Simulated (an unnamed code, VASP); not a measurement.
# GaN in two plane-wave programs

Wanted: the spread between two codes on one cell, functional and k mesh. The cell is a member of a volume series, scaled by 1.04 from a relaxed one, so a pressure remains.

Program: the unnamed code. Level of theory: plane waves, with VASP 6.6.1 beside it; zone-centre phonons at LDA. Results are calculated unless marked as measured.

### Step 1. Starting point

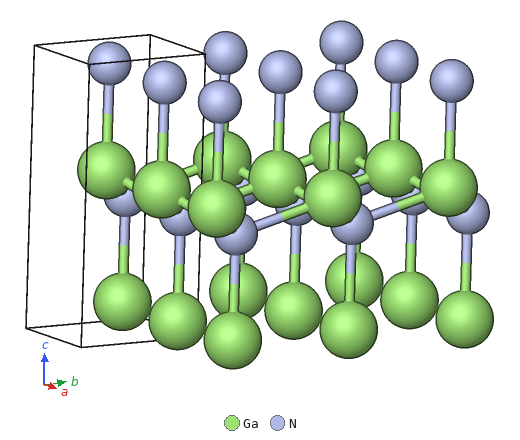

Start, viewed slightly off an axis; gallium green, nitrogen light blue. 3×3×1 cells are drawn.

### Step 2. The unnamed code: zone-centre phonons, LDA

The unnamed code runs on its default PAW (the set named soft_2) files.

Second derivatives magnify differences that forces hide, and they need a tight electronic threshold.

input.yaml

```yaml
crystal:
  lattice:
    - [3.199310221, 0.0, 0.0]
    - [-1.5996551106, 2.7706839251, 0.0]
    - [0.0, 0.0, 5.2147801068]
  atoms:
    - { symbol: Ga, position: [0.66666667, 0.33333333, 0.591715403] }
    - { symbol: Ga, position: [0.33333333, 0.66666667, 0.091715403] }
    - { symbol: "N", position: [0.66666667, 0.33333333, 0.968284597] }
    - { symbol: "N", position: [0.33333333, 0.66666667, 0.468284597] }
hamiltonian:
  xc: lda
  pseudopotentials: { kind: paw }
kpoints:
  mp_grid: { grid: [14, 14, 8] }
scf:
  occupations: { method: fixed }
phonons:
  method: dfpt
  qpoints: [[0, 0, 0]]
  dielectric: true
  rigid_motions: translations
```

Command:

```bash
> dft run input.yaml --threads 4 --pin off --max-ram 9216MiB --backend cpu --events-out ev --progress --plain --runs-dir out
```

Numbers of over 12 decimals in the logs are rounded to 6 here.

The log of the run:

```text
Engine: dft, aarch64-unknown-linux-gnu
Pseudopotentials: kind: paw
Pseudopotential: Ga, paw, valence charge 13, recommended cutoff 420 eV (normal), Ga.paw
Pseudopotential: N, paw, valence charge 5, recommended cutoff 420 eV (normal), N.paw
Functional definition: SPW92
  exchange = slater_x
  correlation = pw_c
Crystal: 4 atoms, lattice volume = 46.225 Å³
Basis set: ecut = 420 eV, 917 PW (Γ), exchange–correlation on 48×48×72 points (8 copies of the dense FFT grid, shifted against one another)
Bands: 22, of which v1, the nominal top of the filled ones, is band 18 counted from 1 (17 counted from 0)
Symmetry: 12 space group operations
k-points: 429 of 1568 (irreducible under 2 space group operations, time reversal used)
Non-local potential: Ga, projectors of the file, l = 0: 2, l = 1: 2, l = 2: 3, l = 3: 1
Non-local potential: N, projectors of the file, l = 0: 2, l = 1: 2, l = 2: 1
PAW form: soft (Blöchl's): semilocal exchange-correlation on the pseudo side does not see the compensation charge
PAW frozen core: Ga, regenerated for the run's functional, and the local potential with it (the file was generated under x = pbe(κ = 0.804, μ = 0.219515), c = pbe(β = 0.066725))
PAW frozen core: N, regenerated for the run's functional, and the local potential with it (the file was generated under x = pbe(κ = 0.804, μ = 0.219515), c = pbe(β = 0.066725))
PAW one-centre angular grid: Ga, 590 points (default); XC on 64 Gauss nodes
PAW one-centre angular grid: N, 110 points (default); XC on 64 Gauss nodes
Initial density: superposition of atomic densities (neutral atoms: chi_scale 0, normalization atom), corrected by the library's trained network
Initial wavefunctions: pseudopotential atomic-orbital guess
Functional: x = slater, c = lda
SCF iter   1: F=—  HF=-8164.160017 eV  |F-HF|=—  |Δ(HF+E_count)|=         —  Δρ=1.37e-2  dr2=8.38e-2  ethr=1.77e-3  ⟨swp⟩=4.2  Hψ=33021  notcnv=0  defer=314
preconditioner: auto → Resta (q_TF=auto, 2.617 Å⁻¹)  ε∞=5.0  [insulator: Δε(μ)=1.722 eV  Ē_g=16.399 eV  n_scr=22 (ndim 8)  ℏωp=32.8 eV  f_vac=0.010  ε∞_Penn≈5.0]
SCF iter   2: F=—  HF=-8164.136602 eV  |F-HF|=—  |Δ(HF+E_count)|=   2.34e-2  Δρ=3.57e-3  dr2=3.25e-3  ethr=2.33e-4  ⟨swp⟩=2.4  Hψ=17101  notcnv=0  defer=858
SCF iter   3: F=—  HF=-8164.135713 eV  |F-HF|=—  |Δ(HF+E_count)|=   8.89e-4  Δρ=1.64e-3  dr2=6.05e-4  ethr=9.02e-6  ⟨swp⟩=2.0  Hψ=10295  notcnv=0  defer=858
SCF iter   4: F=—  HF=-8164.135509 eV  |F-HF|=—  |Δ(HF+E_count)|=   2.05e-4  Δρ=1.18e-4  dr2=4.07e-6  ethr=1.68e-6  ⟨swp⟩=2.6  Hψ=14840  notcnv=0  defer=854
SCF iter   5: F=—  HF=-8164.135511 eV  |F-HF|=—  |Δ(HF+E_count)|=   2.69e-6  Δρ=6.38e-5  dr2=1.22e-6  ethr=1.13e-8  ⟨swp⟩=2.0  Hψ=17134  notcnv=0
SCF iter   6: F=—  HF=-8164.135510 eV  |F-HF|=—  |Δ(HF+E_count)|=   1.94e-6  Δρ=1.36e-5  dr2=8.37e-8  ethr=3.39e-9  ⟨swp⟩=2.0  Hψ=17135  notcnv=0
SCF iter   7: F=—  HF=-8164.135510 eV  |F-HF|=—  |Δ(HF+E_count)|=   5.47e-9  Δρ=4.00e-6  dr2=8.45e-9  ethr=2.32e-10  ⟨swp⟩=2.8  Hψ=19653  notcnv=0
SCF iter   8: F=—  HF=-8164.135510 eV  |F-HF|=—  |Δ(HF+E_count)|=  9.95e-10  Δρ=6.21e-7  dr2=1.18e-10  ethr=2.35e-11  ⟨swp⟩=3.0  Hψ=18299  notcnv=0
SCF iter   9: F=-8164.135510 eV  HF=-8164.135510 eV  |F-HF|=9.09e-13  |Δ(HF+E_count)|=  6.64e-11  Δρ=9.03e-8  dr2=3.70e-12  ethr=1.00e-12  ⟨swp⟩=6.0  Hψ=50186  notcnv=0
SCF 1 converged in 9 iterations: F = -8164.135510 eV  dr2 = 3.70e-12
  greatest PAW one-centre occupation: 0.996 electrons in one spin orbital (limit 2), on the Ga atom at site 1 (counted from 0), in its partial waves of l = 2
NSCF: frozen V_eff on 2 k-points
DFPT response loops at Γ: preconditioner auto → Resta (q_TF=auto, 2.617 Å⁻¹)  ε∞=5.7 (no band partly filled); β = 1.00, the filter's whole step (`scf.mixing.beta` (0.50) is not read by the response loops at its default; to damp them type it under 1.00, their step now; it binds the ground state too); Broyden in place of MSR1
── the response to a field inside a basis, on 14×14×8 k-points: an SCF that follows is theirs, and a resumed run solves both again ──
Bands: 19, of which v1, the nominal top of the filled ones, is band 18 counted from 1 (17 counted from 0)
k-points: 224 of 1568 (irreducible under 4 space group operations, time reversal used)
Initial density: handed on by an earlier stage of this run
Initial wavefunctions: pseudopotential atomic-orbital guess (no wavefunctions were taken with the density)
Eigensolver: Dense (224 Hₖ)
SCF iter   1: F=—  HF=-8164.137284 eV  |F-HF|=—  |Δ(HF+E_count)|=         —  Δρ=5.65e-4  dr2=2.80e-5  ethr=1.00e-1
preconditioner: auto → Resta (q_TF=auto, 2.617 Å⁻¹)  ε∞=5.9  [insulator: Δε(μ)=2.102 eV  Ē_g=14.740 eV  n_scr=22 (ndim 8)  ℏωp=32.8 eV  f_vac=0.008  ε∞_Penn≈5.9]
SCF iter   2: F=—  HF=-8164.137284 eV  |F-HF|=—  |Δ(HF+E_count)|=   2.34e-7  Δρ=3.24e-4  dr2=1.36e-5  ethr=7.79e-8
SCF iter   3: F=—  HF=-8164.137284 eV  |F-HF|=—  |Δ(HF+E_count)|=   2.74e-7  Δρ=6.85e-5  dr2=5.31e-7  ethr=3.77e-8
SCF iter   4: F=-8164.137283 eV  HF=-8164.137283 eV  |F-HF|=1.22e-9  |Δ(HF+E_count)|=   1.31e-6  Δρ=1.14e-5  dr2=4.36e-8  ethr=1.47e-9
SCF 1 converged in 4 iterations: F = -8164.137283 eV  dr2 = 4.36e-8
  greatest PAW one-centre occupation: 0.995 electrons in one spin orbital (limit 2), on the Ga atom at site 1 (counted from 0), in its partial waves of l = 2
DFPT response loops at Γ: preconditioner auto → Resta (q_TF=auto, 2.617 Å⁻¹)  ε∞=5.3 (no band partly filled); β = 1.00, the filter's whole step (`scf.mixing.beta` (0.50) is not read by the response loops at its default; to damp them type it under 1.00, their step now; it binds the ground state too); Broyden in place of MSR1
WARN: field response: ε∞ stands inside a basis, on 14×14×8 points; the force constants stand on the 14×14×8 k-mesh, whose period is 13.26 times the interband length at k = (0.0000, 0.0000, 0.0000), direct gap 1.829 eV, under 14: take them and everything formed from them as unconverged, and compare with a denser kpoints.mp_grid
SCF converged after 9 iterations
Free energy (F): -8164.135510 eV
Harris-Foulkes:  -8164.135510 eV  (|F-HF|=9.09e-13)
Internal energy: -8164.135510 eV  (E = F + TS)
E sigma→0 (E₀):  -8164.135510 eV
Fermi energy:    9.149615 eV
--- Per-component energies (eV) ---
  E_band       = -30.757025
  E_kinetic    = 492.324100
  E_local      = -3929.205656  (includes V_loc(G=0)·N_el)
  E_nonlocal   = 955.060153
  E_hartree    = 1800.545302
  E_xc         = -255.018284
  E_vxc        = -267.577729  (∫ρ·V_xc dr)
  E_paw        = -4070.332096  (= ΣΔE_a)
  E_vpaw       = -882.448535  (= ΣTr[D̂ρ^β])
  E_aug_tail   = 0.000056  (compensation charges beyond the density's cutoff)
  E_ewald      = -3161.126132
  E_core_change = 3.617048  (= ΣΔE_core)
  E_smearing   = -0.000000  (= −TS)
  E_closure    = 0.000000  (closes the sum)
  Σ components = -8164.135510   (vs F -8164.135510, Δ=0.00e0)
--- Band table (eV; the first three rows and the last of 429) ---
  k-point 0: bands = [... 14 lower, 8.1214, 9.1044, 9.1496, 9.1496, 10.9790, 13.2260, 18.1117, 18.7998]
  k-point 1: bands = [... 14 lower, 8.1583, 8.5969, 9.1081, 9.1081, 11.4137, 13.2594, 18.0012, 18.8189]
  k-point 2: bands = [... 14 lower, 8.2657, 8.2657, 8.9922, 8.9922, 12.1657, 13.3386, 17.7253, 18.4201]
  k-point 428: bands = [... 14 lower, 5.1300, 5.4568, 7.0028, 7.3959, 14.7867, 15.4574, 16.4116, 17.0221]
--- Phonons (Γ-DFPT): 4 representative perturbations + reference, on 429 of 1568 k-points (Σ response iterations 14) ---
  k mesh reduced under 2 symmetry operations, with k and −k counted as one. Each operation leaves every solved perturbation unchanged. A smaller set is not considered because the run solves the response to a homogeneous field
  ASR residual: 3.324e-5 → 0.000e0 eV/Å²; symmetrization residual: 1.346e-5 eV/Å²
  ASR residual per site (eV/Å²): 3.32e-5 3.32e-5 1.34e-5 1.34e-5
  Γ frequencies (cm⁻¹): 0.00 0.00 0.00 141.55 141.55 320.29 501.34 524.25 524.25 530.25 530.25 658.63
  ε∞ (high-frequency dielectric tensor):
        5.864199    -0.000000     0.000000
       -0.000000     5.864199     0.000000
        0.000000     0.000000     6.043776
  ε⁰ (static dielectric tensor: ions relaxed, cell fixed):
       10.380736    -0.000000     0.000000
       -0.000000    10.380736    -0.000000
        0.000000    -0.000000    11.525906
  ε⁰ − ε∞ (ionic part):
        4.516537    -0.000000     0.000000
       -0.000000     4.516537    -0.000000
        0.000000    -0.000000     5.482130
  softest optical mode at Γ: 141.55 cm⁻¹; the repairs (sum rule, projections) moved no ω² at Γ by more than (1.84 cm⁻¹)²
  Born effective charges Z* (e; rows j = field, columns β = displacement):
    site 0:
         2.60780   -0.00000    0.00000
        -0.00000    2.60780   -0.00000
         0.00000    0.00000    2.74754
    site 1:
         2.60780   -0.00000    0.00000
        -0.00000    2.60780    0.00000
         0.00000    0.00000    2.74754
    site 2:
        -2.60780    0.00000   -0.00000
         0.00000   -2.60780    0.00000
        -0.00000   -0.00000   -2.74754
    site 3:
        -2.60780    0.00000   -0.00000
         0.00000   -2.60780   -0.00000
        -0.00000    0.00000   -2.74754
  Z* charge neutrality: 1.815e-3 e pre-enforcement
  solved inside a basis spanned on kpoints, on 14×14×8 k-points, its susceptibility summed on 22×22×12: ε∞ is read to err by 1.9e-2, Z* by 1.4e-2 e (field_mesh: kpoints solves on kpoints); Z* is corrected for what the basis lacks
  optical modes at Γ without the LO–TO term, one row a degenerate level:
      ω (cm⁻¹)  modes    IR ((D/Å)²/amu)
        141.55      2             0.0000
        320.29      1             0.0000
        501.34      1            29.8635
[...]
optical modes at Γ + LO–TO along q̂ = [1.0000, 0.0000, 0.0000]:
      ω (cm⁻¹)  modes    IR ((D/Å)²/amu)
[...]
optical modes at Γ + LO–TO along q̂ = [0.0000, 1.0000, 0.0000]:
      ω (cm⁻¹)  modes    IR ((D/Å)²/amu)
[...]
658.63      1             0.0000
        697.50      1            26.9030
  optical modes at Γ + LO–TO along q̂ = [0.0000, 0.0000, 1.0000]:
      ω (cm⁻¹)  modes    IR ((D/Å)²/amu)
        141.55      2             0.0000
        320.29      1             0.0000
        524.25      2            53.8059
        530.25      2             0.0000
        658.63      1             0.0000
        692.34      1            29.8635
--- Phonons (arbitrary-q DFPT): 1 explicit q-point ---
  q = [0, 0, 0] (of the zone-centre solve; hermiticity 7.25e-7, symmetrization 5.42e-7): -0.00 -0.00 0.00 141.55 141.55 320.29 501.34 524.25 524.25 530.25 530.25 658.63
  sum rule: each row above includes the acoustic sum rule's correction from the zone centre's row sums; it moved no ω² by more than (0.51 cm⁻¹)²
```

Elapsed: 2.4 min, on 4 threads of Arm Neoverse V2, shared host; peak memory 2.1 GiB; 9.2 min of CPU time.

(Part 1 of 3 ends here.)

[Lines on the potential files, build, host, timing and source positions are cut from VASP's logs without a mark.]

[Logs are printed without paths, hosts, clocks, repeated set-up lines and the standing remarks that a program may print on its own settings, such as how far it seeks lower states.]

[Hosts, paths, dates, database ids (printed as entryN), source tags and the programs' standing remarks are cut or masked in the printed files.]
